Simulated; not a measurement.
# LiS+ (singlet): inputs that go wrong

2 inputs are run for LiS+ (singlet) as typed; the log has to tell whether the result can be used and what must change.

The runs use an electronic-structure code, Gaussian basis; the settings change from run to run.

18 further runs of the same task are left out: 6 for a known fault of the program, 3 that didn't finish, 9 set aside as unsound or not needed. Runs told in other sessions of the task aren't counted.

## 1. The geometry

The geometry is a PBE0/def2-TZVP stationary point (not a proven minimum) of the parent state, kept for this charge and spin.

2 atoms, charge 1, spin multiplicity 1.

Atoms are counted from 1 here; the program's logs count them from 0.

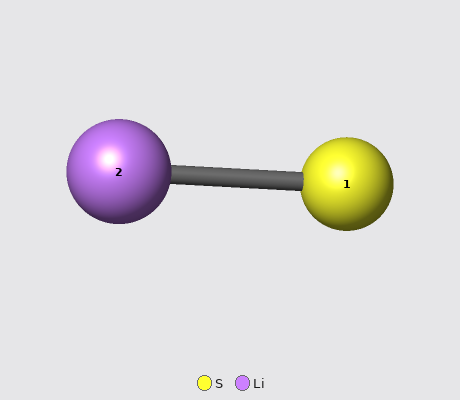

The geometry (sulfur yellow, lithium purple); atoms are numbered from 1 in the order of the file.

## 2. Input 1

Input file in.yaml:

```yaml
crystal:
  periodic: [false, false, false]
  atoms:
    - {symbol: S, position_ang: [0.000000, 0.000000, 0.000000]}
    - {symbol: Li, position_ang: [0.000000, 0.000000, 2.448900]}
basis:
  gaussian: {orbitals: aug-cc-pVDZ}
total_charge: 1
correlation: {method: fic_mrcisd_q, electrons: outside_noble_gas, active_space: {window: {electrons: 2, orbitals: 2}}}
scf: {omitted_lower_state_checks: [cluster_reference]}
magnetization: {spin_polarized: true, initial_magnetization: 0}
```

Launch:

```sh
> dft run in.yaml --threads 1 --pin off --events-out ev --progress --plain --max-ram 2393MiB
```

Log:

```text
Error: invalid value for `correlation.active_space`: it starts from restricted Hartree–Fock orbitals; set hamiltonian.xc: hf without magnetization.spin_polarized
```

It took 0.03 s on 1 thread of Arm Neoverse V1, shared host.

What is wrong: The run was refused. An active space is asked on unrestricted orbitals. Fix: drop spin_polarized: true.

## 3. Input 2

Input file in.yaml:

```yaml
crystal:
  periodic: [false, false, false]
  atoms:
    - {symbol: S, position_ang: [0.000000, 0.000000, 0.000000]}
    - {symbol: Li, position_ang: [0.000000, 0.000000, 4.627686]}
basis:
  gaussian: {orbitals: cc-pVDZ}
total_charge: 1
correlation: {method: sc_nevpt2, electrons: valence, active_space: {window: {electrons: 2, orbitals: 8}}}
accuracy: high
scf: {lower_state_search: off}
```

Launched as before.

Log (excerpt; [...] marks lines left out):

```text
Functional definition: HF
  name "HF"
  cite "Fock, Z. Phys. 61, 126 (1930) doi:10.1007/BF01340294"
  parent pbe
[...]
578 factors; integrals over basis functions are off by at most 3.8e-9 eV
[...]
mean field -11011.22186873 eV, -404.6549400016 hartree, gradient 1.8e-8 eV, S^2 0.000000; 0 other end points of the search recorded, 0 dependent functions left out
reference -11011.22186873 eV, -404.6549400016 hartree; 9, 9 occupied and 23, 23 virtual orbitals, 578 factors
state -11012.19301392 eV, -404.6906289289 hartree
state -11012.19301392 eV, -404.6906289289 hartree; corrected -11014.54284939 eV, -404.7769837899 hartree
Total energy: -11014.54284939 eV, -404.7769837899 hartree
Checks for a lower state left out: stability, starts, cluster_reference, orbital_swaps, neighbouring_geometries, increment
```

Run time: 2.4 s. Hardware: 1 thread of Arm Neoverse V1, shared host.

Diagnosis: The run converged, which proves nothing about the input. The coordinates are scaled by the bohr-ångström factor. The shortest distance is 4.63 Å, against 2.45 Å in the geometry of step 1. Its energy belongs to another geometry. To mend it, restore the coordinates in ångström.

## 4. How the runs ended

| input | level | ended | cause | time |
| --- | --- | --- | --- | --- |
| 1 | MRCISD+Q(2,2)/aug-cc-pVDZ | refused | an active space is asked on unrestricted orbitals | 0.03 s |
| 2 | NEVPT2(2,8)/cc-pVDZ | converged | the coordinates are scaled by the bohr-ångström factor | 2.4 s |

1 refused, 1 converged. The input that converges on a wrong geometry or spin is the dangerous one: no error points at it, so geometry and ⟨S²⟩ have to be checked.
